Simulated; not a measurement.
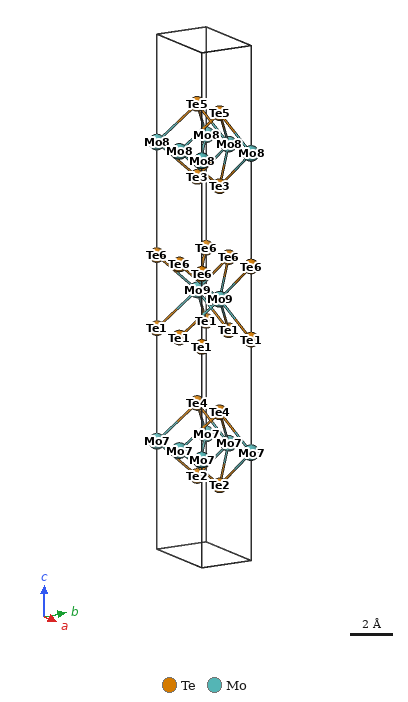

The input geometry (ball-and-stick view of the 2 × 1 repeat of the cell, with the vacuum cut short, seen slightly off an axis; atoms are numbered from 1 in the order of the input). An atom can appear more than once, as a periodic image. Near neighbours in the periodic cell (some may lie outside the picture): Te has 3 Mo at 2.73 Å; Mo has 6 Te at 2.73 Å.

# MoTe₂: geometry relaxation (part 1 of 3)

The run: geometry relaxation of MoTe₂ (P-6m2, 9 atoms in the cell). Method and program: DFT LDA, scalar-relativistic, plane waves, PAW, PAW set soft_1, no spin polarisation.

The structure derives from a Materials Project entry. Figures and captions count atoms from 1; the log counts them from 0 in places.

## Input
```yaml
crystal:
  lattice:
    - [3.5624185427, 0.0, 0.0]
    - [-1.7812092714, 3.0851449569, 0.0]
    - [0.0, 0.0, 31.56326574]
  atoms:
    - { symbol: Te, position: [0.0, 0.0, 0.94323792] }
    - { symbol: Te, position: [0.33333333, 0.66666667, 0.71101378] }
    - { symbol: Te, position: [0.33333333, 0.66666667, 0.17559575] }
    - { symbol: Te, position: [0.33333333, 0.66666667, 0.82440425] }
    - { symbol: Te, position: [0.33333333, 0.66666667, 0.28898622] }
    - { symbol: Te, position: [0.0, 0.0, 0.05676208] }
    - { symbol: Mo, position: [0.0, 0.0, 0.76769399] }
    - { symbol: Mo, position: [0.0, 0.0, 0.23230601] }
    - { symbol: Mo, position: [0.33333333, 0.66666667, 0.0] }
basis:
  ecutwfc: 420
kpoints:
  mp_grid: { grid: [9, 9, 1] }
hamiltonian:
  xc: lda
  pseudopotentials: { kind: paw, paw: { folder: soft_1 } }
scf:
  occupations: { method: gaussian, width: 0.02 }
output:
  forces: true
  stress: true
  eigenvalues: true
  write_density: true
  write_potential: true
  elf: true
  volumetric_format: npy
relax:
  adjacent_minimum: "off"
  f_tol: 0.005
  max_steps: 80
  cell: { stress_tol: 0.05 }
```

Launched with:
```bash
dft run input.yaml --threads 4 --pin off --max-ram 8192MiB --backend cpu --events-out ev --progress --plain --runs-dir out
```

## What the program printed
```
Warning: [file] the record states the generating functional pbe (its physics header spells it `PBE`), which answers neither for hamiltonian.xc's functional nor for the lda family's — results may be inconsistent (PPs are generated against a specific XC)
Warning: [file] the record states the generating functional pbe (its physics header spells it `PBE`), which answers neither for hamiltonian.xc's functional nor for the lda family's — results may be inconsistent (PPs are generated against a specific XC)
Engine: dft, aarch64-unknown-linux-gnu
Pseudopotentials: kind: paw
Pseudopotential: Te, paw, valence charge 16, recommended cutoff 420 eV (normal), [file]
Pseudopotential: Mo, paw, valence charge 14, recommended cutoff 420 eV (normal), [file]
Functional definition: SPW92
  exchange = slater_x
  correlation = pw_c
Crystal: 9 atoms, lattice volume = 346.899 Å³
Basis set: ecut = 420 eV, 6699 PW (Γ)
Bands: 83, of which v1, the nominal top of the filled ones, is band 69 counted from 1 (68 counted from 0)
Symmetry: 12 space group operations
Space group: P-6m2 (ITA 187), of the structure as read, at distance tolerance 7.0e-5 Å
k-points: 12 of 81 (time reversal used)
Non-local potential: Te, projectors of the file, l = 0: 2, l = 1: 2, l = 2: 2, l = 3: 1
Non-local potential: Mo, projectors of the file, l = 0: 3, l = 1: 2, l = 2: 2, l = 3: 1
PAW form: soft (Blöchl's): semilocal exchange-correlation on the pseudo side does not see the compensation charge
PAW frozen core: Te, regenerated for the run's functional, and the local potential with it (the file was generated under x = pbe(κ = 0.804, μ = 0.2195149727645171), c = pbe(β = 0.06672455060314922))
PAW frozen core: Mo, regenerated for the run's functional, and the local potential with it (the file was generated under x = pbe(κ = 0.804, μ = 0.2195149727645171), c = pbe(β = 0.06672455060314922))
PAW one-centre angular grid: Te, 590 points (default); XC on 64 Gauss nodes
PAW one-centre angular grid: Mo, 590 points (default); XC on 64 Gauss nodes
Initial density: superposition of atomic densities (neutral atoms: chi_scale 0, normalization atom)
Initial wavefunctions: pseudopotential atomic-orbital guess
Functional: x = slater, c = lda
SCF iter   1: F=—  HF=-55496.863153 eV  |F-HF|=—  |Δ(HF+E_count)|=         —  Δρ=4.24e-2  dr2=8.70e0  ethr=3.10e-3  ⟨swp⟩=8.4  Hψ=4130  notcnv=0  defer=2
preconditioner: auto → Resta (q_TF=auto, 2.340 Å⁻¹)  ε∞=4.8  [insulator: Δε(μ)=1.010 eV  Ē_g=7.490 eV  σ=0.020 eV  W_gap=1.00  n_scr=88 (ndim 8)  ℏωp=14.7 eV  f_vac=0.316  D(μ)=0.00/eV (n_scr^D=0)  ε∞_Penn≈4.8  vacuum switching on, ρ_ref=4.1e-3 e/Å³]
SCF iter   2: F=—  HF=-55495.231114 eV  |F-HF|=—  |Δ(HF+E_count)|=    1.63e0  Δρ=1.90e-2  dr2=5.05e0  ethr=3.10e-3  ⟨swp⟩=3.0  Hψ=1776  notcnv=0  defer=72
SCF iter   3: F=—  HF=-55494.692232 eV  |F-HF|=—  |Δ(HF+E_count)|=   5.39e-1  Δρ=1.22e-2  dr2=6.27e-1  ethr=3.10e-3  ⟨swp⟩=2.6  Hψ=1244  notcnv=0  defer=72
SCF iter   4: F=—  HF=-55494.508311 eV  |F-HF|=—  |Δ(HF+E_count)|=   1.84e-1  Δρ=2.76e-3  dr2=4.71e-2  ethr=4.54e-4  ⟨swp⟩=2.3  Hψ=1486  notcnv=0  defer=72
SCF iter   5: F=—  HF=-55494.496737 eV  |F-HF|=—  |Δ(HF+E_count)|=   1.16e-2  Δρ=7.76e-4  dr2=5.12e-3  ethr=3.42e-5  ⟨swp⟩=2.8  Hψ=1342  notcnv=0  defer=72
SCF iter   6: F=—  HF=-55494.496516 eV  |F-HF|=—  |Δ(HF+E_count)|=   2.21e-4  Δρ=4.95e-4  dr2=6.21e-3  ethr=3.71e-6  ⟨swp⟩=2.6  Hψ=1437  notcnv=0  defer=72
SCF iter   7: F=—  HF=-55494.496107 eV  |F-HF|=—  |Δ(HF+E_count)|=   4.09e-4  Δρ=2.18e-4  dr2=5.02e-4  ethr=3.71e-6  ⟨swp⟩=2.0  Hψ=1116  notcnv=0  defer=72
SCF iter   8: F=—  HF=-55494.496089 eV  |F-HF|=—  |Δ(HF+E_count)|=   1.85e-5  Δρ=1.41e-4  dr2=2.33e-4  ethr=3.64e-7  ⟨swp⟩=2.6  Hψ=1191  notcnv=0  defer=72
SCF iter   9: F=—  HF=-55494.496080 eV  |F-HF|=—  |Δ(HF+E_count)|=   8.55e-6  Δρ=5.75e-5  dr2=3.02e-5  ethr=1.69e-7  ⟨swp⟩=2.2  Hψ=1164  notcnv=0  defer=72
SCF iter  10: F=—  HF=-55494.496288 eV  |F-HF|=—  |Δ(HF+E_count)|=   2.08e-4  Δρ=1.28e-5  dr2=1.30e-6  ethr=2.19e-8  ⟨swp⟩=2.0  Hψ=1223  notcnv=0  defer=72
SCF iter  11: F=—  HF=-55494.496289 eV  |F-HF|=—  |Δ(HF+E_count)|=   3.27e-7  Δρ=3.52e-6  dr2=1.21e-7  ethr=9.41e-10  ⟨swp⟩=2.0  Hψ=1233  notcnv=0  defer=72
SCF iter  12: F=-55494.496289 eV  HF=-55494.496289 eV  |F-HF|=4.38e-9  |Δ(HF+E_count)|=   2.33e-8  Δρ=1.23e-6  dr2=1.10e-8  ethr=7.25e-11  ⟨swp⟩=19.2  Hψ=7815  notcnv=0
SCF 1 converged in 12 iterations: F = -55494.496289 eV  dr2 = 1.10e-8
  greatest PAW one-centre occupation: 0.999 electrons in one spin orbital (limit 2), on the Te atom at site 4 (counted from 0), in its partial waves of l = 2
relax step   1: F+E_penalty+E_count = -55494.49628871 eV  Δ(F+E_penalty+E_count) = +0.000e0 eV  max|allowed force component| = 4.236e-1 eV/Å  Δτ_max = 0.0000 Å  P = -3.123 GPa  Ω = 346.899 Å³  (12 SCF iters, dr2 threshold 1.00e-7 eV, accepted)
Crystal: 9 atoms, lattice volume = 308.844 Å³
Basis set: ecut = 420 eV, 6067 PW (Γ)
Initial density: handed on by an earlier stage of this run
Initial wavefunctions: those handed on with the density
iter 1 solved again at ethr=3.59e-4 eV; its pass at ethr=3.10e-3 eV (dr2=4.96e-1 eV) is discarded
SCF iter   1: F=—  HF=-55494.554693 eV  |F-HF|=—  |Δ(HF+E_count)|=         —  Δρ=6.07e-3  dr2=4.95e-1  ethr=3.59e-4  ⟨swp⟩=2.5  Hψ=5141  notcnv=0
preconditioner: auto → Resta (q_TF=auto, 2.386 Å⁻¹)  ε∞=5.1  [insulator: Δε(μ)=1.080 eV  Ē_g=7.637 eV  σ=0.020 eV  W_gap=1.00  n_scr=88 (ndim 8)  ℏωp=15.5 eV  f_vac=0.317  D(μ)=0.00/eV (n_scr^D=0)  ε∞_Penn≈5.1  vacuum switching on, ρ_ref=4.2e-3 e/Å³]
SCF iter   2: F=—  HF=-55494.505058 eV  |F-HF|=—  |Δ(HF+E_count)|=   4.96e-2  Δρ=4.49e-3  dr2=1.03e-1  ethr=3.58e-4  ⟨swp⟩=3.2  Hψ=1481  notcnv=0
SCF iter   3: F=—  HF=-55494.490718 eV  |F-HF|=—  |Δ(HF+E_count)|=   1.43e-2  Δρ=1.73e-3  dr2=1.92e-2  ethr=7.44e-5  ⟨swp⟩=2.8  Hψ=1445  notcnv=0  defer=13
SCF iter   4: F=—  HF=-55494.487554 eV  |F-HF|=—  |Δ(HF+E_count)|=   3.16e-3  Δρ=5.88e-4  dr2=1.61e-3  ethr=1.39e-5  ⟨swp⟩=2.2  Hψ=1382  notcnv=0  defer=18
SCF iter   5: F=—  HF=-55494.487282 eV  |F-HF|=—  |Δ(HF+E_count)|=   2.72e-4  Δρ=1.27e-4  dr2=2.47e-4  ethr=1.17e-6  ⟨swp⟩=2.0  Hψ=1285  notcnv=0  defer=18
SCF iter   6: F=—  HF=-55494.487471 eV  |F-HF|=—  |Δ(HF+E_count)|=   1.89e-4  Δρ=5.73e-5  dr2=5.24e-5  ethr=1.79e-7  ⟨swp⟩=2.0  Hψ=1176  notcnv=0  defer=18
SCF iter   7: F=—  HF=-55494.487471 eV  |F-HF|=—  |Δ(HF+E_count)|=   2.62e-7  Δρ=1.79e-5  dr2=2.30e-6  ethr=3.80e-8  ⟨swp⟩=2.0  Hψ=1234  notcnv=0  defer=18
SCF iter   8: F=—  HF=-55494.487471 eV  |F-HF|=—  |Δ(HF+E_count)|=   5.81e-7  Δρ=1.04e-5  dr2=1.33e-6  ethr=6.52e-10  ⟨swp⟩=16.5  Hψ=8700  notcnv=0
iter 9 did not close the SCF: its close was put off until two iterations running show no level that it waits for move by more than its bar (scf_convergence_deferred on its scf_iter line)
SCF iter   9: F=-55494.487471 eV  HF=-55494.487471 eV  |F-HF|=6.21e-7  |Δ(HF+E_count)|=   2.27e-9  Δρ=7.51e-6  dr2=7.36e-7  ethr=6.52e-10  ⟨swp⟩=12.0  Hψ=7198  notcnv=0
SCF iter  10: F=-55494.487471 eV  HF=-55494.487471 eV  |F-HF|=2.23e-8  |Δ(HF+E_count)|=   4.81e-8  Δρ=1.69e-6  dr2=4.39e-8  ethr=5.34e-10  ⟨swp⟩=9.1  Hψ=6676  notcnv=0
SCF 2 converged in 10 iterations: F = -55494.487471 eV  dr2 = 4.39e-8
relax step   2: F+E_penalty+E_count = -55494.48747117 eV  Δ(F+E_penalty+E_count) = +8.818e-3 eV  max|allowed force component| = 8.908e-1 eV/Å  Δτ_max = 0.0559 Å  P = +4.355 GPa  Ω = 308.844 Å³  energy of the carried Pulay correction = +7.487e-3 eV  (10 SCF iters, dr2 threshold 9.00e-7 eV, rejected (line search))
Crystal: 9 atoms, lattice volume = 325.858 Å³
Basis set: ecut = 420 eV, 6361 PW (Γ)
iter 1 solved again at ethr=1.68e-4 eV; its pass at ethr=3.10e-3 eV (dr2=2.32e-1 eV) is discarded
SCF iter   1: F=—  HF=-55494.757276 eV  |F-HF|=—  |Δ(HF+E_count)|=         —  Δρ=4.25e-3  dr2=2.42e-1  ethr=1.68e-4  ⟨swp⟩=2.8  Hψ=4881  notcnv=0
preconditioner: auto → Resta (q_TF=auto, 2.364 Å⁻¹)  ε∞=5.3  [insulator: Δε(μ)=0.975 eV  Ē_g=7.299 eV  σ=0.020 eV  W_gap=1.00  n_scr=88 (ndim 8)  ℏωp=15.1 eV  f_vac=0.319  D(μ)=0.00/eV (n_scr^D=0)  ε∞_Penn≈5.3  vacuum switching on, ρ_ref=3.9e-3 e/Å³]
SCF iter   2: F=—  HF=-55494.738619 eV  |F-HF|=—  |Δ(HF+E_count)|=   1.87e-2  Δρ=3.25e-3  dr2=7.29e-2  ethr=1.68e-4  ⟨swp⟩=3.2  Hψ=1512  notcnv=0
SCF iter   3: F=—  HF=-55494.729622 eV  |F-HF|=—  |Δ(HF+E_count)|=   9.00e-3  Δρ=1.01e-3  dr2=6.14e-3  ethr=5.28e-5  ⟨swp⟩=2.7  Hψ=1371  notcnv=0
SCF iter   4: F=—  HF=-55494.728505 eV  |F-HF|=—  |Δ(HF+E_count)|=   1.12e-3  Δρ=2.41e-4  dr2=2.93e-4  ethr=4.45e-6  ⟨swp⟩=2.0  Hψ=1314  notcnv=0
SCF iter   5: F=—  HF=-55494.728485 eV  |F-HF|=—  |Δ(HF+E_count)|=   2.02e-5  Δρ=1.10e-4  dr2=2.13e-4  ethr=2.13e-7  ⟨swp⟩=2.1  Hψ=1278  notcnv=0
SCF iter   6: F=—  HF=-55494.728460 eV  |F-HF|=—  |Δ(HF+E_count)|=   2.49e-5  Δρ=4.23e-5  dr2=8.92e-6  ethr=1.54e-7  ⟨swp⟩=2.0  Hψ=1125  notcnv=0
SCF iter   7: F=—  HF=-55494.728672 eV  |F-HF|=—  |Δ(HF+E_count)|=   2.12e-4  Δρ=3.21e-5  dr2=1.35e-5  ethr=6.46e-9  ⟨swp⟩=2.7  Hψ=1335  notcnv=0
SCF iter   8: F=—  HF=-55494.728671 eV  |F-HF|=—  |Δ(HF+E_count)|=   9.76e-7  Δρ=6.51e-6  dr2=4.29e-7  ethr=6.46e-9  ⟨swp⟩=2.0  Hψ=1128  notcnv=0
SCF iter   9: F=—  HF=-55494.728671 eV  |F-HF|=—  |Δ(HF+E_count)|=   6.08e-8  Δρ=2.16e-6  dr2=5.80e-8  ethr=3.11e-10  ⟨swp⟩=2.0  Hψ=1271  notcnv=0
SCF iter  10: F=—  HF=-55494.728671 eV  |F-HF|=—  |Δ(HF+E_count)|=   1.45e-8  Δρ=6.62e-7  dr2=4.77e-9  ethr=4.20e-11  ⟨swp⟩=2.0  Hψ=1249  notcnv=0
SCF iter  11: F=—  HF=-55494.728671 eV  |F-HF|=—  |Δ(HF+E_count)|=  6.84e-10  Δρ=2.79e-7  dr2=6.26e-10  ethr=3.46e-12  ⟨swp⟩=2.6  Hψ=1732  notcnv=0
SCF iter  12: F=—  HF=-55494.728671 eV  |F-HF|=—  |Δ(HF+E_count)|=  2.33e-10  Δρ=3.87e-7  dr2=1.41e-9  ethr=1.00e-12  ⟨swp⟩=10.6  Hψ=6087  notcnv=0
iter 13 did not close the SCF: its close was put off until two iterations running show no level that it waits for move by more than its bar (scf_convergence_deferred on its scf_iter line)
SCF iter  13: F=-55494.728671 eV  HF=-55494.728671 eV  |F-HF|=1.46e-11  |Δ(HF+E_count)|=  1.75e-10  Δρ=8.52e-8  dr2=4.92e-11  ethr=1.00e-12  ⟨swp⟩=6.5  Hψ=5022  notcnv=0
SCF iter  14: F=-55494.728671 eV  HF=-55494.728671 eV  |F-HF|=2.91e-11  |Δ(HF+E_count)|=  1.46e-11  Δρ=2.52e-8  dr2=7.65e-12  ethr=1.00e-12  ⟨swp⟩=5.3  Hψ=4383  notcnv=0
SCF 3 converged in 14 iterations: F = -55494.728671 eV  dr2 = 7.65e-12
relax step   3: F+E_penalty+E_count = -55494.72867132 eV  Δ(F+E_penalty+E_count) = -2.324e-1 eV  max|allowed force component| = 8.524e-2 eV/Å  Δτ_max = 0.0934 Å  P = -0.677 GPa  Ω = 325.858 Å³  energy of the carried Pulay correction = +3.960e-3 eV  (14 SCF iters, accepted)
Crystal: 9 atoms, lattice volume = 317.185 Å³
Basis set: ecut = 420 eV, 6157 PW (Γ)
iter 1 solved again at ethr=3.98e-5 eV; its pass at ethr=3.10e-3 eV (dr2=5.49e-2 eV) is discarded
SCF iter   1: F=—  HF=-55494.772863 eV  |F-HF|=—  |Δ(HF+E_count)|=         —  Δρ=4.41e-3  dr2=5.46e-2  ethr=3.98e-5  ⟨swp⟩=3.4  Hψ=4982  notcnv=0
preconditioner: auto → Resta (q_TF=auto, 2.375 Å⁻¹)  ε∞=5.3  [insulator: Δε(μ)=0.954 eV  Ē_g=7.365 eV  σ=0.020 eV  W_gap=1.00  n_scr=88 (ndim 8)  ℏωp=15.3 eV  f_vac=0.317  D(μ)=0.00/eV (n_scr^D=0)  ε∞_Penn≈5.3  vacuum switching on, ρ_ref=3.9e-3 e/Å³]
SCF iter   2: F=—  HF=-55494.761593 eV  |F-HF|=—  |Δ(HF+E_count)|=   1.13e-2  Δρ=2.28e-3  dr2=1.39e-2  ethr=3.96e-5  ⟨swp⟩=2.8  Hψ=1270  notcnv=0
SCF iter   3: F=—  HF=-55494.758833 eV  |F-HF|=—  |Δ(HF+E_count)|=   2.76e-3  Δρ=9.95e-4  dr2=6.18e-3  ethr=1.00e-5  ⟨swp⟩=2.9  Hψ=1464  notcnv=0
SCF iter   4: F=—  HF=-55494.758233 eV  |F-HF|=—  |Δ(HF+E_count)|=   6.00e-4  Δρ=2.40e-4  dr2=4.61e-4  ethr=4.48e-6  ⟨swp⟩=2.1  Hψ=1253  notcnv=0
SCF iter   5: F=—  HF=-55494.758449 eV  |F-HF|=—  |Δ(HF+E_count)|=   2.16e-4  Δρ=2.30e-4  dr2=5.36e-4  ethr=3.34e-7  ⟨swp⟩=2.0  Hψ=1270  notcnv=0
SCF iter   6: F=—  HF=-55494.758394 eV  |F-HF|=—  |Δ(HF+E_count)|=   5.53e-5  Δρ=3.23e-5  dr2=5.91e-6  ethr=3.34e-7  ⟨swp⟩=2.0  Hψ=1122  notcnv=0
SCF iter   7: F=—  HF=-55494.758395 eV  |F-HF|=—  |Δ(HF+E_count)|=   1.05e-6  Δρ=3.76e-5  dr2=1.47e-5  ethr=4.28e-9  ⟨swp⟩=3.0  Hψ=1621  notcnv=0
SCF iter   8: F=-55494.758393 eV  HF=-55494.758393 eV  |F-HF|=1.46e-7  |Δ(HF+E_count)|=   1.51e-6  Δρ=6.11e-6  dr2=2.57e-7  ethr=6.52e-10  ⟨swp⟩=11.4  Hψ=8363  notcnv=0
SCF 4 converged in 8 iterations: F = -55494.758393 eV  dr2 = 2.57e-7
  greatest PAW one-centre occupation: 0.999 electrons in one spin orbital (limit 2), on the Te atom at site 5 (counted from 0), in its partial waves of l = 2
relax step   4: F+E_penalty+E_count = -55494.75839307 eV  Δ(F+E_penalty+E_count) = -2.972e-2 eV  max|allowed force component| = 4.844e-2 eV/Å  Δτ_max = 0.0974 Å  P = +0.126 GPa  Ω = 317.185 Å³  energy of the carried Pulay correction = +5.718e-3 eV  (8 SCF iters, dr2 threshold 9.00e-7 eV, accepted)
```

The LDA cell relaxation behind this (9 atoms in its input) took 1.8 min on 4 threads of Arm Neoverse V1, with a peak memory of 0.97 GiB. The host was shared, and the program was a development build.
